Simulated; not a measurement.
# Al_Sn-Sb_O (−1) in a 72-atom cell of SnO2 (P4_2/mnm)

Aim: the structure, spin and electronic states of Al_Sn-Sb_O in SnO2 (P4_2/mnm) with charge −1. The model is a cell of 72 host atoms with 1 Sn and 1 O taken out and 1 Al and 1 Sb put in.

Method: plane-wave PAW DFT, r2SCAN; relaxation and single points of a defect supercell at fixed charge in a uniform background.

## (1) Set-up

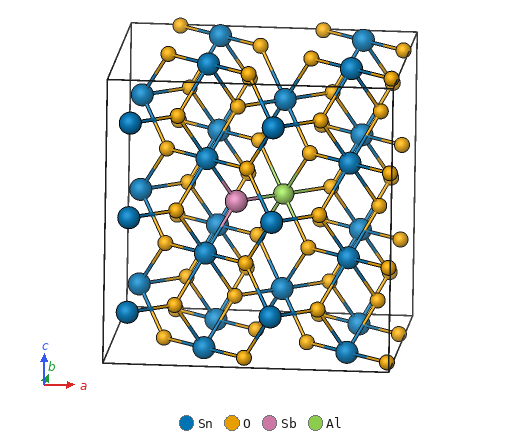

The cell as given, slightly off an axis (tin blue, oxygen orange, antimony pink, aluminium green). Some periodic images of atoms are drawn too.

The cell holds 72 atoms: 23 Sn, 47 O, 1 Sb and 1 Al. Cell: a = 9.516 Å, b = 9.516 Å, c = 9.602 Å, α = 90.0°, β = 90.0°, γ = 90.0°. It derives from SnO2 (space group P4_2/mnm). Nearest the centre at fractional (0.424, 0.424, 0.667): Sb18 at 1.03 Å, Al68 at 1.03 Å, O45 at 2.31 Å, O28 at 2.31 Å, O51 at 2.31 Å, O34 at 2.31 Å, Sn7 at 2.83 Å, Sn13 at 2.83 Å. The cell carries charge −1.

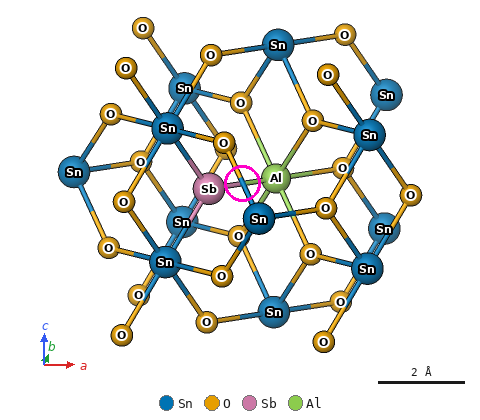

The atoms within 5 Å of the centre. A ring marks the centre wherever it is empty.

Screening for the image-charge correction: ε∞ = (4.60, 4.60, 4.91), ε0 = (13.48, 13.48, 10.42), from a response run on this crystal (DFPT, PBEsol) at that run's own cell.

The cell's shortest repeat is 9.5 Å.

The total moment is held at 1 μB.

## (2) Relaxation, r2SCAN

Each atom starts 0.05 Å or so off its site in a random direction: a symmetric start keeps its symmetry, and would miss off-centre moves and Jahn–Teller distortions. Forces are taken at one point at (¼, ¼, ¼). The cell holds 1 electron more than the neutral one, with a uniform background that keeps it neutral on the whole. The electron count is odd, so at least one spin is unpaired; this run locks the moment at 1 μB.

Contents of qm1_M1.relax/input.yaml:

```yaml
crystal:
  lattice:
    - [9.51550307, 0.0, 0.0]
    - [0.0, 9.51550307, 0.0]
    - [0.0, 0.0, 9.60204439]
  atoms:
    - { symbol: Sn, position: [0.25, 0.25, 0.16666667] }
    - { symbol: Sn, position: [0.0, 0.0, 0.0] }
    - { symbol: O, position: [0.09702862, 0.40297138, 0.16666667] }
    - { symbol: O, position: [0.40297138, 0.09702862, 0.16666667] }
    - { symbol: O, position: [0.15297138, 0.15297138, 0.0] }
    - { symbol: O, position: [0.34702862, 0.34702862, 0.0] }
    - { symbol: Sn, position: [0.25, 0.25, 0.5] }
    - { symbol: Sn, position: [0.0, 0.0, 0.33333333] }
    - { symbol: O, position: [0.09702862, 0.40297138, 0.5] }
    - { symbol: O, position: [0.40297138, 0.09702862, 0.5] }
    - { symbol: O, position: [0.15297138, 0.15297138, 0.33333333] }
    - { symbol: O, position: [0.34702862, 0.34702862, 0.33333333] }
    - { symbol: Sn, position: [0.25, 0.25, 0.83333333] }
    - { symbol: Sn, position: [0.0, 0.0, 0.66666667] }
    - { symbol: O, position: [0.09702862, 0.40297138, 0.83333333] }
    - { symbol: O, position: [0.40297138, 0.09702862, 0.83333333] }
    - { symbol: O, position: [0.15297138, 0.15297138, 0.66666667] }
    - { symbol: Sb, position: [0.34702862, 0.34702862, 0.66666667] }
    - { symbol: Sn, position: [0.25, 0.75, 0.16666667] }
    - { symbol: Sn, position: [0.0, 0.5, 0.0] }
    - { symbol: O, position: [0.09702862, 0.90297138, 0.16666667] }
    - { symbol: O, position: [0.40297138, 0.59702862, 0.16666667] }
    - { symbol: O, position: [0.15297138, 0.65297138, 0.0] }
    - { symbol: O, position: [0.34702862, 0.84702862, 0.0] }
    - { symbol: Sn, position: [0.25, 0.75, 0.5] }
    - { symbol: Sn, position: [0.0, 0.5, 0.33333333] }
    - { symbol: O, position: [0.09702862, 0.90297138, 0.5] }
    - { symbol: O, position: [0.40297138, 0.59702862, 0.5] }
    - { symbol: O, position: [0.15297138, 0.65297138, 0.33333333] }
    - { symbol: O, position: [0.34702862, 0.84702862, 0.33333333] }
    - { symbol: Sn, position: [0.25, 0.75, 0.83333333] }
    - { symbol: Sn, position: [0.0, 0.5, 0.66666667] }
    - { symbol: O, position: [0.09702862, 0.90297138, 0.83333333] }
    - { symbol: O, position: [0.40297138, 0.59702862, 0.83333333] }
    - { symbol: O, position: [0.15297138, 0.65297138, 0.66666667] }
    - { symbol: O, position: [0.34702862, 0.84702862, 0.66666667] }
    - { symbol: Sn, position: [0.75, 0.25, 0.16666667] }
    - { symbol: Sn, position: [0.5, 0.0, 0.0] }
    - { symbol: O, position: [0.59702862, 0.40297138, 0.16666667] }
    - { symbol: O, position: [0.90297138, 0.09702862, 0.16666667] }
    - { symbol: O, position: [0.65297138, 0.15297138, 0.0] }
    - { symbol: O, position: [0.84702862, 0.34702862, 0.0] }
    - { symbol: Sn, position: [0.75, 0.25, 0.5] }
    - { symbol: Sn, position: [0.5, 0.0, 0.33333333] }
    - { symbol: O, position: [0.59702862, 0.40297138, 0.5] }
    - { symbol: O, position: [0.90297138, 0.09702862, 0.5] }
    - { symbol: O, position: [0.65297138, 0.15297138, 0.33333333] }
    - { symbol: O, position: [0.84702862, 0.34702862, 0.33333333] }
    - { symbol: Sn, position: [0.75, 0.25, 0.83333333] }
    - { symbol: Sn, position: [0.5, 0.0, 0.66666667] }
    - { symbol: O, position: [0.59702862, 0.40297138, 0.83333333] }
    - { symbol: O, position: [0.90297138, 0.09702862, 0.83333333] }
    - { symbol: O, position: [0.65297138, 0.15297138, 0.66666667] }
    - { symbol: O, position: [0.84702862, 0.34702862, 0.66666667] }
    - { symbol: Sn, position: [0.75, 0.75, 0.16666667] }
    - { symbol: Sn, position: [0.5, 0.5, 0.0] }
    - { symbol: O, position: [0.59702862, 0.90297138, 0.16666667] }
    - { symbol: O, position: [0.90297138, 0.59702862, 0.16666667] }
    - { symbol: O, position: [0.65297138, 0.65297138, 0.0] }
    - { symbol: O, position: [0.84702862, 0.84702862, 0.0] }
    - { symbol: Sn, position: [0.75, 0.75, 0.5] }
    - { symbol: Sn, position: [0.5, 0.5, 0.33333333] }
    - { symbol: O, position: [0.59702862, 0.90297138, 0.5] }
    - { symbol: O, position: [0.90297138, 0.59702862, 0.5] }
    - { symbol: O, position: [0.65297138, 0.65297138, 0.33333333] }
    - { symbol: O, position: [0.84702862, 0.84702862, 0.33333333] }
    - { symbol: Sn, position: [0.75, 0.75, 0.83333333] }
    - { symbol: Al, position: [0.5, 0.5, 0.66666667] }
    - { symbol: O, position: [0.59702862, 0.90297138, 0.83333333] }
    - { symbol: O, position: [0.90297138, 0.59702862, 0.83333333] }
    - { symbol: O, position: [0.65297138, 0.65297138, 0.66666667] }
    - { symbol: O, position: [0.84702862, 0.84702862, 0.66666667] }
  host:
    repeats: [2, 2, 3]
    atoms:
      - { symbol: Sn, position: [0.5, 0.5, 0.5] }
      - { symbol: Sn, position: [0.0, 0.0, 0.0] }
      - { symbol: O, position: [0.19405723, 0.80594277, 0.5] }
      - { symbol: O, position: [0.80594277, 0.19405723, 0.5] }
      - { symbol: O, position: [0.30594277, 0.30594277, 0.0] }
      - { symbol: O, position: [0.69405723, 0.69405723, 0.0] }
total_charge: -1
basis:
  ecutwfc: 500
  xc_grid: 2
hamiltonian:
  xc: r2scan
  pseudopotentials: { kind: paw, paw: { folder: soft_1 } }
kpoints:
  mp_grid: { grid: [1, 1, 1], shift: [0.25, 0.25, 0.25] }
magnetization:
  spin_polarized: true
  initial_magnetization: 1
  spin_locking: { lock_magnetization: hard }
scf:
  occupations: { method: fixed }
  max_iter: 60
output:
  forces: true
  charged_corrections:
    epsilon: [4.6, 4.6, 4.91]
    static_epsilon: [13.48, 13.48, 10.42]
    defect_position: [0.423514, 0.423514, 0.666667]
relax:
  f_tol: 0.02
  max_steps: 80
  random_displacement: { amplitude: 0.05, seed: 3916 }
checkpoint:
  write: "../qm1_M1.relax.run"
  compress: false
  write_wavefunctions: true
  write_every: 100000
```

Started as:

```sh
dft run input.yaml --threads 8 --pin off --max-ram 15073MiB --backend cpu --events-out ev --progress --plain --runs-dir out
```

Numbers of over 12 decimals in the logs are rounded to 6 here.

What it wrote:

```text
[... repeated set-up lines and file paths are left out, and long positions are rounded to six places ...]
Warning: This run holds its total moment fixed (magnetization.spin_locking.lock_magnetization: hard) and mixes its density by anderson or broyden (scf.mixing.algorithm, typed or taken by auto). [...]
Engine: dft, aarch64-unknown-linux-gnu
Pseudopotentials: kind: paw
Pseudopotential: Sn, paw, valence charge 14, recommended cutoff 500 eV (meta_gga), soft_1/Sn.paw
Pseudopotential: O, paw, valence charge 6, recommended cutoff 500 eV (meta_gga), soft_1/O.paw
Pseudopotential: Sb, paw, valence charge 15, recommended cutoff 500 eV (meta_gga), soft_1/Sb.paw
Pseudopotential: Al, paw, valence charge 3, recommended cutoff 500 eV (meta_gga), soft_1/Al.paw
Functional definition: r2SCAN
  parameter k0 = 0.174
  parameter k1 = 0.065
  parameter a1 = 4.9479
  exchange = r2scan_x(k0 = k0, k1 = k1, a1 = a1)
  correlation = r2scan_c
Crystal: 72 atoms, lattice volume = 869.415 Å³
Basis set: ecut = 500 eV, 22119 PW (Γ), exchange–correlation on 144×144×144 points (8 copies of the dense FFT grid, shifted against one another)
Bands: 384, of which v1, the nominal top of the filled ones, is band 312 counted from 1 (311 counted from 0)
Symmetry: 1 space group operations
k-points: 1
Non-local potential: Sn, projectors of the file, l = 0: 2, l = 1: 2, l = 2: 2, l = 3: 1
Non-local potential: O, projectors of the file, l = 0: 2, l = 1: 2, l = 2: 1
Non-local potential: Sb, projectors of the file, l = 0: 2, l = 1: 2, l = 2: 2, l = 3: 1
Non-local potential: Al, projectors of the file, l = 0: 2, l = 1: 2, l = 2: 1
PAW form: soft (Blöchl's): semilocal exchange-correlation on the pseudo side does not see the compensation charge
PAW frozen core: Sn, regenerated for the run's functional (the file was generated under x = pbe(κ = 0.804, μ = 0.219515), c = pbe(β = 0.066725))
PAW frozen core: O, regenerated for the run's functional (the file was generated under x = pbe(κ = 0.804, μ = 0.219515), c = pbe(β = 0.066725))
PAW frozen core: Sb, regenerated for the run's functional (the file was generated under x = pbe(κ = 0.804, μ = 0.219515), c = pbe(β = 0.066725))
PAW frozen core: Al, regenerated for the run's functional (the file was generated under x = pbe(κ = 0.804, μ = 0.219515), c = pbe(β = 0.066725))
PAW one-centre angular grid: Sn, 590 points (default); XC on 160 Gauss nodes
PAW one-centre angular grid: O, 302 points (default); XC on 160 Gauss nodes
PAW one-centre angular grid: Sb, 590 points (default); XC on 160 Gauss nodes
PAW one-centre angular grid: Al, 302 points (default); XC on 160 Gauss nodes
Initial density: superposition of atomic densities (chi_scale 0.1, normalization cell, long waves kept (reshape's long-wave potential 0.54 eV rms))
Starting moments: Σ|m| = 1 μB on 72 of 72 sites
Initial wavefunctions: pseudopotential atomic-orbital guess
Functional: x = r2scan, c = r2scan; τ floored in thin density (d = 2e-4 eV/Å³)
SCF iter   1: F=—  HF=-172641.909354 eV  |F-HF|=—  |Δ(HF+E_count)|=         —  Δρ=4.00e-2 (↑4.00e-2 ↓3.95e-2)  dr2=6.62e1  dr2_τ=1.44e0  dr2_m=5.29e-2  M=1.000 μB ∫|m|=1.054 μB  β_m=1.20  ethr=3.10e-3  ⟨swp⟩=4.0  Hψ=3244  notcnv=0  defer=140
preconditioner: auto → Resta (q_TF=auto, 2.581 Å⁻¹)  ε∞=3.2  [insulator: Δε(μ)=0.151 eV  Ē_g=20.793 eV  n_scr=250 (ndim 8)  ℏωp=31.2 eV  f_vac=0.000  ε∞_Penn≈3.2]
spin=Collinear: Resta preconditioning applied to the charge; magnetization (m = ρ↑ − ρ↓) channel mixes plain (no charge-response kernel on spin).
SCF iter   2: F=—  HF=-172636.323090 eV  |F-HF|=—  |Δ(HF+E_count)|=    5.59e0  Δρ=2.73e-2 (↑2.66e-2 ↓2.73e-2)  dr2=2.34e1  dr2_τ=1.20e-1  dr2_m=1.07e-1  M=1.000 μB ∫|m|=1.226 μB  β_m=1.20  ethr=3.10e-3  ⟨swp⟩=2.5  Hψ=1455  notcnv=0  defer=140  κ⁻¹=1.0e0(r=1)
SCF iter   3: F=—  HF=-172635.527577 eV  |F-HF|=—  |Δ(HF+E_count)|=   7.96e-1  Δρ=1.42e-2 (↑1.41e-2 ↓1.42e-2)  dr2=4.15e0  dr2_τ=5.60e-2  dr2_m=9.92e-2  M=1.000 μB ∫|m|=1.358 μB  β_m=1.20  ethr=3.10e-3  ⟨swp⟩=3.0  Hψ=1358  notcnv=0  defer=139  κ⁻¹=1.3e-1(r=2)
SCF iter   4: F=—  HF=-172635.821999 eV  |F-HF|=—  |Δ(HF+E_count)|=   2.94e-1  Δρ=7.60e-3 (↑7.47e-3 ↓7.60e-3)  dr2=8.63e-1  dr2_τ=1.98e-2  dr2_m=4.97e-3  M=1.000 μB ∫|m|=1.215 μB  β_m=1.20  ethr=6.66e-4  ⟨swp⟩=3.0  Hψ=1303  notcnv=0  defer=141  κ⁻¹=2.2e-2(r=3)
SCF iter   5: F=—  HF=-172635.929130 eV  |F-HF|=—  |Δ(HF+E_count)|=   1.07e-1  Δρ=2.78e-3 (↑2.78e-3 ↓2.71e-3)  dr2=1.43e-1  dr2_τ=3.27e-3  dr2_m=1.63e-3  M=1.000 μB ∫|m|=1.181 μB  β_m=1.20  ethr=1.39e-4  ⟨swp⟩=2.5  Hψ=1358  notcnv=0  defer=141  κ⁻¹=5.9e-3(r=4)
SCF iter   6: F=—  HF=-172635.966194 eV  |F-HF|=—  |Δ(HF+E_count)|=   3.71e-2  Δρ=1.10e-3 (↑1.10e-3 ↓1.10e-3)  dr2=3.47e-2  dr2_τ=4.92e-4  dr2_m=5.67e-4  M=1.000 μB ∫|m|=1.166 μB  β_m=1.20  ethr=2.29e-5  ⟨swp⟩=2.5  Hψ=1359  notcnv=0  defer=141  κ⁻¹=5.6e-4(r=5)
SCF iter   7: F=—  HF=-172635.975513 eV  |F-HF|=—  |Δ(HF+E_count)|=   9.32e-3  Δρ=4.44e-4 (↑4.38e-4 ↓4.44e-4)  dr2=4.19e-3  dr2_τ=8.85e-5  dr2_m=9.28e-5  M=1.000 μB ∫|m|=1.169 μB  β_m=1.20  ethr=5.57e-6  ⟨swp⟩=3.0  Hψ=1231  notcnv=0  defer=141  κ⁻¹=1.5e-4(r=6)
[...]
relax step  17: F+E_penalty+E_count = -172649.12535725 eV  Δ(F+E_penalty+E_count) = -2.613e-3 eV  max|allowed force component| = 1.671e-2 eV/Å  Δτ_max = 0.0152 Å  (9 SCF iters, accepted)
NSCF: frozen V_eff on 1 k-points
the band table was solved once a step of the walk had ended and its energy, with any forces and stress, was formed, with the checks that follow a solve (3340 applications of the Hamiltonian). They found nothing against the state; [...]
iter 1 solved again at ethr=1.14e-11 eV; its pass at ethr=3.10e-3 eV (dr2=7.08e-8 eV) is discarded
SCF iter   1: F=—  HF=-172649.125357 eV  |F-HF|=—  |Δ(HF+E_count)|=         —  Δρ=1.94e-6 (↑1.94e-6 ↓1.94e-6)  dr2=7.08e-8  dr2_τ=1.39e-9  dr2_m=2.75e-10  M=1.000 μB ∫|m|=1.131 μB  β_m=1.20  ethr=1.14e-11  ⟨swp⟩=1.0  Hψ=2134  notcnv=0
SCF iter   2: F=-172649.125357 eV  HF=-172649.125357 eV  |F-HF|=3.88e-8  |Δ(HF+E_count)|=   3.35e-8  Δρ=1.47e-6 (↑1.46e-6 ↓1.47e-6)  dr2=4.22e-8  dr2_τ=7.59e-10  dr2_m=2.67e-11  M=1.000 μB ∫|m|=1.131 μB  ethr=1.14e-11  ⟨swp⟩=3.0  Hψ=1688  notcnv=0
SCF 18 converged in 2 iterations: F = -172649.125357 eV  dr2 = 4.22e-8
NSCF: frozen V_eff on 1 k-points
the band table was solved once a step of the walk had ended and its energy, with any forces and stress, was formed, with the checks that follow a solve (2423 applications of the Hamiltonian). They found nothing against the state; [...]
SCF converged after 2 iterations
Stability not checked: this state was not tested for a lower state beside it, because the mixer in use, unlike msr1, does not test its closes by its own steps (another_mixer; see scf.mixing.algorithm and scf.lower_state_search)
Magnetization: 1.0000 μB (312.0000 up, 311.0000 down)
Absolute magnetization: 1.1398 μB (∫|ρ↑−ρ↓|, with the PAW one-centre terms)
Spin contamination: 0.0054 ħ² per cell (⟨S²⟩ above its minimum at these occupations)
Per-site moments (μB) at R_I (Å): [(0.000509722, 0.826201), (0.00108417, 0.844529), (0.000589961, 0.852133), [... 69 left out ...]
Free energy (F): -172649.125357 eV
Harris-Foulkes:  -172649.125357 eV  (|F-HF|=3.88e-8)
Internal energy: -172649.125357 eV  (E = F + TS)
E sigma→0 (E₀):  -172649.125357 eV
Fermi energy:    11.662631 (↑ 11.662631, ↓ 11.158314) eV
--- Per-component energies (eV) ---
  E_band       = -1872.819684
  E_kinetic    = 12151.066026
  E_local      = -38572.796377  (includes V_loc(G=0)·N_el)
  E_nonlocal   = 6185.955099
  E_hartree    = 17575.886556
  E_xc         = -6118.958510
  E_vxc        = -6885.244606  (∫ρ·V_xc dr)
  E_paw        = -113998.726365  (= ΣΔE_a)
  E_vpaw       = -10334.059401  (= ΣTr[D̂ρ^β])
  E_aug_tail   = 0.014873  (compensation charges beyond the density's cutoff)
  E_vtau       = 430.472618  (kinetic-family band-sum trace: ∫τ·v_τ [+ j·A + Jᵃ·Aᵃ] dr)
  E_ewald      = -49887.423762
  E_core_change = 15.857103  (= ΣΔE_core)
  E_smearing   = -0.000000  (= −TS)
  E_closure    = -0.000000  (closes the sum)
  E_deformation_potential = -17.844116  (in the stress; not in F)
  Σ components = -172649.125357   (vs F -172649.125357, Δ=0.00e0)
--- Forces (eV/Å), atoms counted from 1 ---
  atom   1  Sn    -0.00057284    -0.00623085     0.00411335
  atom   2  Sn     0.00274593     0.00457822    -0.00278681
  [... 4 atoms left out ...]
  atom   7  Sn    -0.00175555    -0.00392283    -0.01611227
  [... 4 atoms left out ...]
  atom  12  O      0.00553089     0.01005685    -0.00333403
  atom  13  Sn    -0.00578509     0.00180164     0.00675133
  [... 4 atoms left out ...]
  atom  18  Sb     0.00569035     0.00778697    -0.00658659
  [... 9 atoms left out ...]
  atom  28  O     -0.01193720     0.00970881     0.00150393
  [... 5 atoms left out ...]
  atom  34  O     -0.01095485     0.00815562    -0.00105331
  [... 10 atoms left out ...]
  atom  45  O     -0.00331813    -0.00251067     0.00460062
  [... 5 atoms left out ...]
  atom  51  O      0.00120415     0.00391749     0.00022754
  [... 16 atoms left out ...]
  atom  68  Al     0.00862627     0.00254161    -0.00013432
  [... 2 atoms left out ...]
  atom  71  O     -0.00407632    -0.01673372     0.00085282
  [... 1 atom left out ...]
  max |Σ_I F_I| component: 2.02e-3 eV/Å
--- Charged-cell corrections in eV (Makov–Payne, q = -1.000 e, ε = [13.480, 13.480, 10.420]) ---
  F (periodic)     = -172649.125357  (uncorrected; the corrections below are reported, never added to it)
  E_corr1          = +0.171879  (monopole, q²α_M/2ε̄L, of the cell on which ε is isotropic)
  F Makov-Payne    = -172648.953478  (F + E_corr1; no measured alignment; for a localised charge, not one spread in a band: unchecked)
  no potential alignment in this run, which stands beside a crystal: run the host's input off dft write-host-input, and read the two finished runs by dft place-levels (neither reads a slab, a wire or a sheet, whose cell leaves a vacuum)
--- Band table (eV) ---
  k-point 0 ↑: bands = ["-17.8303", "-17.8230", "-17.7527", "-17.6881", [... 376 left out ...] "20.9315", "21.0252", "21.0671", "21.0894"]
  k-point 0 ↓: bands = ["-17.7676", "-17.7445", "-17.6549", "-17.6052", [... 376 left out ...] "20.9496", "21.0449", "21.0869", "21.1211"]
--- Relaxed structure (17 steps of the walk, 16 accepted, 0 SCFs on fresh bases) ---
  F+E_penalty+E_count = -172649.12535725 eV   max|allowed force component| = 1.671e-2 eV/Å
  atoms:
    - { symbol: Sn, position: [0.250606, 0.251815, 0.167246] }
    - { symbol: Sn, position: [-0.000310, -0.000840, 0.002127] }
    [... 4 atoms left out ...]
    - { symbol: Sn, position: [0.244876, 0.248284, 0.497083] }
    [... 4 atoms left out ...]
    - { symbol: O, position: [0.349807, 0.346682, 0.326221] }
    - { symbol: Sn, position: [0.245866, 0.248111, 0.837339] }
    [... 4 atoms left out ...]
    - { symbol: Sb, position: [0.369708, 0.434751, 0.668764] }
    [... 9 atoms left out ...]
    - { symbol: O, position: [0.401049, 0.607596, 0.486847] }
    [... 5 atoms left out ...]
    - { symbol: O, position: [0.397169, 0.601972, 0.844707] }
    [... 10 atoms left out ...]
    - { symbol: O, position: [0.620850, 0.408388, 0.488084] }
    [... 5 atoms left out ...]
    - { symbol: O, position: [0.619771, 0.407937, 0.844983] }
    [... 16 atoms left out ...]
    - { symbol: Al, position: [0.638270, 0.467240, 0.666367] }
    [... 2 atoms left out ...]
    - { symbol: O, position: [0.662746, 0.649044, 0.667111] }
    [... 1 atom left out ...]
```

Elapsed: 7.3 min, on 8 threads of Arm Neoverse V2, shared host; peak memory 5 GiB; 57 min of CPU time.

[end of part 1 of 2]

[Logs are printed without paths, hosts, clocks, repeated set-up lines and the standing remarks that a program may print on its own settings, such as how far it seeks lower states.]

[Hosts, paths, dates, database ids (printed as entryN), source tags and the programs' standing remarks are cut or masked in the printed files.]

[A defect's name tells the site on which it was built; relaxed atoms can leave that site.]

[For some hosts the program warned that the k-mesh of the response run may be too coarse for force constants and the static dielectric constant; such warnings are not shown here.]
